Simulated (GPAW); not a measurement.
# Core-hole calculation of the F K edge in KF (Pm-3m), part 2 of 3

Aim: the near-edge shape at the F K edge of KF (Pm-3m), and what the core hole does to it.

GPAW 26.7.0; X-ray absorption from dipole matrix elements to empty bands, plane-wave PAW LDA.

So far. Step 2 (The field without a hole): The mesh shows a gap of 5.91 eV, so the hole is first treated in a charged cell, without the excited electron. Step 3 (Spectrum without a core hole, F atom 2): Main maxima below 24 eV (height): 3.5 eV (2.02), 5.1 eV (3.18), 10.9 eV (0.77) and 21.8 eV (1.83). A K edge sees empty p states on the absorber.

### Step 5. Spectrum with FCH, F atom 2

The holes are 5.6 Å apart. In GPAW the data set carries the hole's charge, so charge=0 means a charged cell and charge=-1 a neutral one. The excited electron is left out and a uniform background balances the charge. After the field has converged, empty bands are computed with the density fixed and the dipole matrix elements are summed.

xas.py reads:

```python
import numpy as np
from ase import Atoms
from ase.parallel import parprint, paropen
from gpaw import GPAW, PW, FermiDirac, Mixer, MixerDif, setup_paths
from gpaw.test import gen
setup_paths.insert(0, '.')
gen('F', name='fch1s', xcname='LDA', corehole=(1, 0, 1), write_xml=True)
from gpaw.mpi import world
world.barrier()

atoms = Atoms('K4F4',
    cell=[[3.258955, 3.258955, 3.258955],
     [-3.258955, 3.258955, -3.258955],
     [-3.258955, -3.258955, 3.258955]],
    scaled_positions=[[0, 0, 0],
     [0, 0.5, 0.5],
     [0.5, 0, 0.5],
     [0.5, 0.5, 0],
     [0.5, 0, 0],
     [0.5, 0.5, 0.5],
     [0, 0, 0.5],
     [0, 0.5, 0]],
    pbc=True)
atoms.calc = calc = GPAW(legacy_gpaw=True, mode=PW(500, force_complex_dtype=True), xc='LDA', setups={4: 'fch1s'},
    kpts={'size': (4, 4, 4), 'gamma': True}, occupations=FermiDirac(0.02),
    charge=0, mixer=Mixer(0.1, 5, 50), maxiter=150,
    convergence={'density': 0.0001, 'eigenstates': 1e-6}, txt='scf.txt')
energy = atoms.get_potential_energy() + calc.get_reference_energy()
ef = calc.get_fermi_level()
out = dict(energy=energy, fermi=ef, forces=atoms.get_forces().tolist())
parprint(f'all-electron energy {energy:.4f} eV, Fermi level {ef:.4f} eV')
ev = np.array([[calc.get_eigenvalues(k, s) for k in range(len(calc.get_ibz_k_points()))] for s in range(calc.get_number_of_spins())])
out['homo'], out['lumo'], out['counts'] = ev[ev < ef].max(), ev[ev > ef].min(), sorted(set((ev < ef).sum((0, 2)).tolist()))
out['filled'] = (ev[:, 0] < ef).sum(1).tolist()

from ase.units import Ha
from gpaw.xas import dipole_matrix_elements
nb = int(calc.get_number_of_electrons() / 2) + 85
top, nb = nb, nb + 8 + nb // 12
nscf = calc.fixed_density(kpts={'size': (5, 5, 5), 'gamma': True}, nbands=nb,
    convergence={'bands': top, 'eigenstates': 5e-3}, maxiter=60, txt='nscf.txt')
cell = atoms.cell.array
ops = [cell.T @ U.T @ np.linalg.inv(cell.T) for U in nscf.wfs.kd.symmetry.op_scc]
filled = [32]  # bands filled in the ground state, by spin
E = np.arange(-6, 34, 0.1)
fwhm = np.interp(E, [4, 25], [0.9, 3.5])
Y, X, zero, highest = 0, 0, 1e9, 1e9
for spin in range(nscf.get_number_of_spins()):
    wfs = nscf.wfs
    mine = wfs.bd.get_slice()  # this rank's bands
    A = dipole_matrix_elements(wfs.setups[4])
    eps = np.zeros((wfs.kd.nibzkpts, nb))
    d = np.zeros((3, A.shape[1], wfs.kd.nibzkpts, nb), complex)
    for kpt in wfs.kpt_u:
        if kpt.s == spin and 4 in kpt.P_ani:
            eps[kpt.k, mine] = kpt.eps_n * Ha
            d[:, :, kpt.k, mine] = (kpt.weight * wfs.nspins / 2) ** 0.5 * np.inner(A, kpt.P_ani[4])
    world.sum(eps)
    world.sum(d)
    T = np.einsum('amkn,bmkn->abkn', d, d.conj()).real
    T = sum(np.einsum('ai,ijkn,bj->abkn', R, T, R) for R in ops) / len(ops)
    empty = np.ones_like(eps, bool) & (np.arange(nb) >= filled[spin])
    zero, highest = min(zero, eps[empty].min()), min(highest, eps[:, top - 1].min())
    lines = [(eps, T, empty)] if spin == 0 else lines + [(eps, T, empty)]
for eps, T, empty in lines:
    f = np.einsum('aakn->akn', T).reshape(3, -1)
    x = eps.ravel() - zero
    w = np.interp(x, E, fwhm) / 2.35482
    g = np.exp(-0.5 * ((E[:, None] - x) / w) ** 2) / (w * (2 * np.pi) ** 0.5)
    Y = Y + (f * empty.ravel()) @ g.T
    X = X + (f * ~empty.ravel()) @ g.T
out.update(E=E.round(2).tolist(), xas=Y.tolist(), xes=X.tolist(), zero=zero, valid=highest - zero, nk=len(eps), nb=nb)
for i in range(0, len(E), 10):
    parprint(f'{E[i]:7.2f}', *(f'{v:10.3e}' for v in Y[:, i]))
import json
with paropen('out.json', 'w') as f:
    json.dump(out, f)
```

Command:

```console
$ OMP_NUM_THREADS=1 mpirun -n 4 gpaw python xas.py
```

Numbers of over 12 decimals in the logs are rounded to 6 here.

What it wrote:

```text
Input parameters:
  convergence: {density: 0.0001,
                eigenstates: 1e-06}
  kpts: {gamma: True,
         size: (4, 4, 4)}
  maxiter: 150
  mixer: {backend: pulay,
          beta: 0.1,
          method: separate,
          nmaxold: 5,
          weight: 50}
  mode: {ecut: 500.0,
         force_complex_dtype: True,
         name: pw}
  occupations: {fixmagmom: False,
                name: fermi-dirac,
                width: 0.02}
  setups: {4: fch1s}

Initialize ...

[... PAW data sets ...]

Reference energy: -75455.194217  # eV

Spin-paired calculation

[... convergence settings ...]
Symmetries present (total): 12
  [... symmetry matrices ...]

64 k-points: 4 x 4 x 4 Monkhorst-Pack grid + [1/8,1/8,1/8]
13 k-points in the irreducible part of the Brillouin zone
       k-points in crystal coordinates                weights
   0:     0.00000000    0.00000000    0.00000000          1/64
   1:     0.00000000    0.25000000    0.00000000          6/64
   2:     0.00000000    0.50000000    0.25000000          6/64
   3:     0.00000000    0.50000000    0.50000000          3/64
   4:     0.25000000    0.00000000    0.00000000          6/64
   5:     0.25000000    0.25000000   -0.25000000          6/64
   6:     0.25000000    0.25000000    0.25000000          2/64
   7:     0.25000000    0.50000000    0.25000000         12/64
   8:     0.25000000    0.50000000    0.50000000          6/64
   9:     0.50000000    0.25000000    0.25000000          6/64
          ...
  12:     0.50000000    0.50000000    0.50000000          1/64

Wave functions: Plane wave expansion
  Cutoff energy: 500.000 eV
  Number of coefficients (min, max): 3492, 3564
  Pulay-stress correction: 0.000000 eV/Ang^3 (de/decut=0.000000)
  Using FFTW library
  Wavefunction extrapolation:
    Improved wavefunction reuse through dual PAW basis

Occupation numbers: Fermi-Dirac:
  width: 0.0200  # eV

Eigensolver
   Davidson(niter=2)

Densities:
  Coarse grid: 30*30*30 grid
  Fine grid: 60*60*60 grid
  Total Charge: 1.000000

Density mixing:
  Method: separate
  Backend: pulay
  Linear mixing parameter: 0.1
  old densities: 5
  Width of damping distribution: 1.1
  Damping of long wavelength oscillations: 50

[... Hamiltonian set-up ...]
Number of atoms: 8
Number of atomic orbitals: 36
Number of bands in calculation: 36
Number of valence electrons: 64
Bands to converge: occupied

... initialized

Initializing position-dependent things.

Density initialized from atomic densities
Creating initial wave functions:
  36 bands from LCAO basis set

                K

             F       F
           F      K
        K       K

             F

Atomic positions and initial magnetic moments

Positions:
   0 K      0.000000    0.000000    0.000000    ( 0.0000,  0.0000,  0.0000)
   1 K     -3.258955    0.000000    0.000000    ( 0.0000,  0.0000,  0.0000)
   2 K      0.000000    0.000000    3.258955    ( 0.0000,  0.0000,  0.0000)
   3 K      0.000000    3.258955    0.000000    ( 0.0000,  0.0000,  0.0000)
   4 F      1.629477    1.629477    1.629477    ( 0.0000,  0.0000,  0.0000)
   5 F     -1.629477    1.629477    1.629477    ( 0.0000,  0.0000,  0.0000)
   6 F     -1.629477   -1.629477    1.629477    ( 0.0000,  0.0000,  0.0000)
   7 F     -1.629477    1.629477   -1.629477    ( 0.0000,  0.0000,  0.0000)

Unit cell:
           periodic     x           y           z      points  spacing
  1. axis:    yes    3.258955    3.258955    3.258955    30     0.1536
  2. axis:    yes   -3.258955    3.258955   -3.258955    30     0.1536
  3. axis:    yes   -3.258955   -3.258955    3.258955    30     0.1536

  Lengths:   5.644676   5.644676   5.644676
  Angles:  109.471221 109.471221 109.471221

Effective grid spacing dv^(1/3) = 0.1724

iter:   1   -62.981516
iter:   2   -60.224021   -1.06  -1.26
iter:   3   -56.420938   -0.43  -1.32
iter:   4   -55.987295   -1.57  -1.44
iter:   5   -55.786541   -1.55  -1.58
iter:   6   -56.294254   -0.73  -2.02
iter:   7   -55.783778   -1.77  -1.75
iter:   8   -55.757644   -2.52  -2.13
iter:   9   -55.798563   -3.04  -2.25
iter:  10   -55.727757   -2.12  -2.14
iter:  11   -55.720720   -2.22  -2.53
iter:  12   -55.723086c  -2.98  -3.38
iter:  13   -55.721241c  -3.36  -3.03
iter:  14   -55.721080c  -5.46  -3.44
iter:  15   -55.721070c  -4.43  -3.65
iter:  16   -55.721033c  -5.96  -3.91
iter:  17   -55.721032c  -5.61  -4.17c
iter:  18   -55.721036c  -6.14c -4.32c

Converged after 18 iterations.

Dipole moment: (0.000000, -0.000000, -0.000000) |e|*Ang

Energy contributions relative to reference atoms: (reference = -75455.194217)

Kinetic:         +3.937625
Potential:      -19.697018
External:        +0.000000
XC:             -38.296895
Entropy (-ST):   -0.000000
Local:           -1.664748
SIC:             +0.000000
--------------------------
Free energy:    -55.721036
Extrapolated:   -55.721036

Showing only first 2 kpts
 Kpt  Band  Eigenvalues  Occupancy
  0    30      0.91389    2.00000
  0    31      0.91390    2.00000
  0    32      5.81466    0.00000
  0    33      9.17270    0.00000

  1    30      0.77243    2.00000
  1    31      0.87960    2.00000
  1    32      6.51379    0.00000
[...]
Fermi level: 2.40862

Gap: 4.901 eV
Transition (v -> c):
  (s=0, k=0, n=31, [0.00, 0.00, 0.00]) -> (s=0, k=0, n=32, [0.00, 0.00, 0.00])
No difference between direct/indirect transitions

Forces in eV/Ang:
  0 K     0.00000    0.00000    0.00000
  1 K     0.00000    0.00000    0.00000
  2 K    -0.00000    0.00000   -0.00000
  3 K    -0.00000    0.00000   -0.00000
  4 F     0.00000    0.00000    0.00000
  5 F     0.00000    0.00000    0.00000
  6 F     0.00000    0.00000    0.00000
  7 F     0.00000    0.00000    0.00000
Scalar-relativistic atomic LDA calculation for F (Fluorine, Z=9)
Core hole in 1s state (1s occupation: 1.0)
300 radial gridpoints.
|------------------------------------------------|
|------------------------------------------------|
[... the atom generator's iteration count ...]

Energy contributions:
-------------------------
Kinetic:      +73.074518
XC:            -7.529720
Potential:   -138.883139
-------------------------
Total:        -73.338341

state      eigenvalue         ekin         rmax
-----------------------------------------------
1s^1.0 :   -27.508849    38.870947        0.112
2s^2.0 :    -1.877741     5.094802        0.712
2p^5.0 :    -1.212468     4.802793        0.605
-----------------------------------------------
(units: Bohr and Hartree)

Generating PAW setup
Kinetic energy of the core from tauc = 38.910803
Cutoffs:
rc(s)=1.200
rc(p)=1.200
rc(d)=1.200
rc(vbar)=1.080
rc(comp)=1.200
rc(nct)=1.200

Kinetic energy of the core states: 38.870947
Charge: 1.0
Core electrons: 1.0
Valence electrons: 7.0
Pseudo-core charge: 0.000102
Shape function alpha=6.944
Pseudo-electron charge 5.398325
state    eigenvalue         norm
--------------------------------
2s(2) :    -1.877741     1.039630
*s    :    -0.877741
2p(5) :    -1.212468     0.663793
*p    :    -0.212468
*d    :     0.000000
--------------------------------

Diagonalizing with gridspacing h=0.050

state   all-electron     PAW
-------------------------------
2s:      -1.877741    -1.879888
2p:      -1.212468    -1.215269
*d:                   -0.058611
*f:                   -0.013370
-------------------------------
all-electron energy -75510.9153 eV, Fermi level 2.4086 eV
[...]
31.00  1.831e-05  1.831e-05  1.831e-05
  32.00  2.137e-05  2.137e-05  2.137e-05
  33.00  2.452e-05  2.452e-05  2.452e-05
```

The job ended after 25 s (4 MPI ranks of AMD EPYC 9R14 (Zen 4), shared host; peak memory 0.31 GiB).

The F K spectrum, F atom 2, full core hole (charged cell) (energy from the lowest empty level; intensity scaled to a mean of 1 over the first 20 eV):

| E (eV) | intensity |
| --- | --- |
| -2.0 | 0.00 |
| -0.5 | 0.00 |
| 1.0 | 0.18 |
| 2.5 | 1.49 |
| 4.0 | 2.26 |
| 5.5 | 1.81 |
| 7.0 | 1.15 |
| 8.5 | 0.38 |
| 10.0 | 0.38 |
| 11.5 | 0.88 |
| 13.0 | 0.73 |
| 14.5 | 0.82 |
| 16.0 | 0.90 |
| 17.5 | 0.95 |
| 19.0 | 1.08 |
| 20.5 | 1.81 |
| 22.0 | 2.13 |
| 23.5 | 1.39 |
| 25.0 | 0.85 |
| 26.5 | 0.74 |
| 28.0 | 0.62 |
| 29.5 | 0.53 |

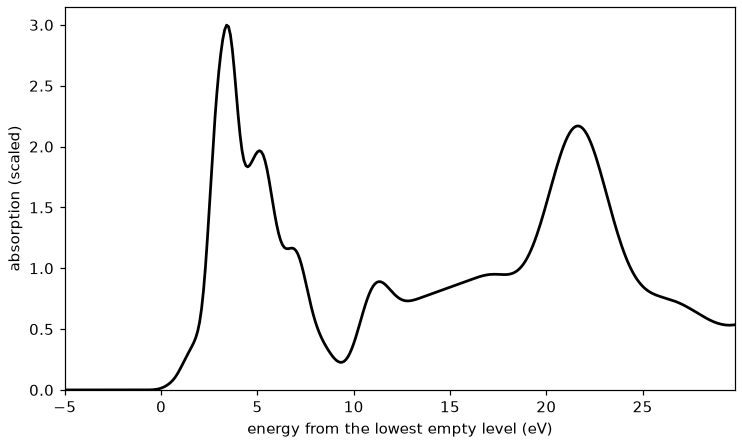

The F K edge, F atom 2, full core hole (charged cell): main maxima at 3.4, 5.1 and 21.6 eV.

Main maxima below 24 eV (height): 3.4 eV (3.00), 5.1 eV (1.97), 11.3 eV (0.89) and 21.6 eV (2.17). 

The hole costs E(hole) − E(ground) = 683.28 eV, and the lowest empty level of the hole cell on the spectrum's mesh lies at 5.81 eV, which puts the zero at 689.09 eV. One term is added: -9.89 eV, since the hole is spin-paired here and a spin-polarised one costs that much less in the free atom (computed apart). The photon energy is then 679.20 eV. The functional and the charged cell's background leave an error in such absolute values: in the free atom LDA prices this hole 4.7 eV below PBE (computed apart), and PBE is itself good to a few eV.

### Step 6. Spectrum with XCH, F atom 2

The holes are 5.6 Å apart. In GPAW the data set carries the hole's charge, so charge=0 means a charged cell and charge=-1 a neutral one. The excited electron is kept in the cell, where it fills the lowest empty states and screens the hole. After the field has converged, empty bands are computed with the density fixed and the dipole matrix elements are summed.

Changed against the first core-hole run: core hole to XCH, with the smearing that suits a partly filled band.

Edit xas.py of step 5 so:

```diff
@@ -24,4 +24,4 @@
 atoms.calc = calc = GPAW(legacy_gpaw=True, mode=PW(500, force_complex_dtype=True), xc='LDA', setups={4: 'fch1s'},
-    kpts={'size': (4, 4, 4), 'gamma': True}, occupations=FermiDirac(0.02),
-    charge=0, mixer=Mixer(0.1, 5, 50), maxiter=150,
+    kpts={'size': (4, 4, 4), 'gamma': True}, occupations=FermiDirac(0.04),
+    charge=-1, mixer=Mixer(0.1, 5, 50), maxiter=150,
     convergence={'density': 0.0001, 'eigenstates': 1e-6}, txt='scf.txt')
```

What it wrote:

```text
Input parameters:
  charge: -1
  convergence: {density: 0.0001,
                eigenstates: 1e-06}
  kpts: {gamma: True,
         size: (4, 4, 4)}
  maxiter: 150
  mixer: {backend: pulay,
          beta: 0.1,
          method: separate,
          nmaxold: 5,
          weight: 50}
  mode: {ecut: 500.0,
         force_complex_dtype: True,
         name: pw}
  occupations: {fixmagmom: False,
[...]
*p    :    -0.212468
*d    :     0.000000
--------------------------------

Diagonalizing with gridspacing h=0.050

state   all-electron     PAW
-------------------------------
2s:      -1.877741    -1.879888
2p:      -1.212468    -1.215269
*d:                   -0.058611
*f:                   -0.013370
-------------------------------
all-electron energy -75503.9377 eV, Fermi level 7.5097 eV
[...]
32.00  2.089e-05  2.089e-05  2.089e-05
  33.00  2.365e-05  2.365e-05  2.365e-05
[key lines of the parts left out:]
Converged after 18 iterations.
Dipole moment: (0.000000, -0.000000, -0.000000) |e|*Ang
Free energy:    -48.753959
Fermi level: 7.50965
```

Wall time 27 s (4 MPI ranks); peak memory 0.31 GiB.

```csv
E (eV),first run,this run
-2.0,0.00,0.00
-1.0,0.00,0.00
0.0,0.01,0.01
1.0,0.18,0.17
2.0,0.56,0.57
3.0,2.62,2.46
4.0,2.26,2.26
5.0,1.96,2.12
6.0,1.36,1.45
7.0,1.15,1.23
8.0,0.57,0.58
9.0,0.26,0.23
10.0,0.38,0.35
11.0,0.85,0.84
12.0,0.80,0.82
13.0,0.73,0.75
14.0,0.79,0.78
15.0,0.84,0.82
16.0,0.90,0.87
17.0,0.95,0.91
18.0,0.95,0.91
19.0,1.08,1.06
20.0,1.53,1.52
21.0,2.05,2.03
22.0,2.13,2.11
23.0,1.68,1.68
24.0,1.14,1.17
25.0,0.85,0.89
26.0,0.76,0.81
27.0,0.71,0.75
28.0,0.62,0.65
29.0,0.54,0.56
```

The scaled spectrum changes by 5 % r.m.s. The highest intensity below 16 eV goes from 3.4 eV (3.00) to 3.4 eV (2.84).

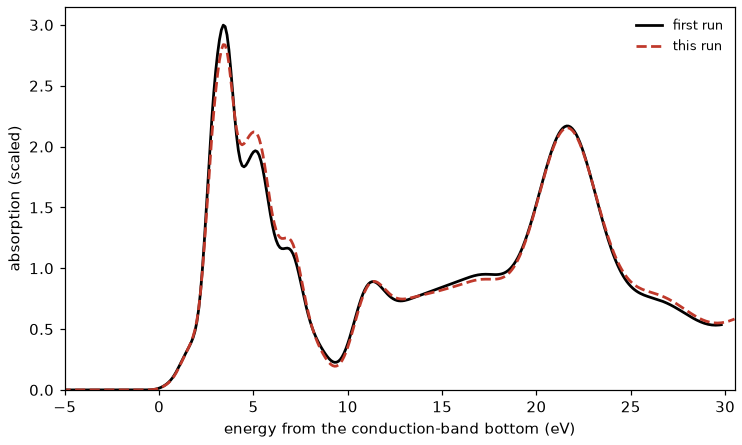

The effect of the change (core hole to XCH).

The photon energy of the zero moves by +1.16 eV.

(Continued in part 3 of 3.)

[Banner, clock and machine lines of the logs are left out without a mark of their own.]

[Logs are printed without paths, hosts, clocks, repeated set-up lines and the standing remarks that a program may print on its own settings, such as how far it seeks lower states.]

[Hosts, paths, dates, database ids (printed as entryN), source tags and the programs' standing remarks are cut or masked in the printed files.]

[Lists of maxima count a maximum above −3 eV only where it reaches 4 % of the highest in the window and stands out from its surroundings by 2 % of it (1.5 % where it reaches 55 %); shoulders and weaker maxima are passed over, and of the rest the first, up to two pre-edge ones and the few strongest are named.]
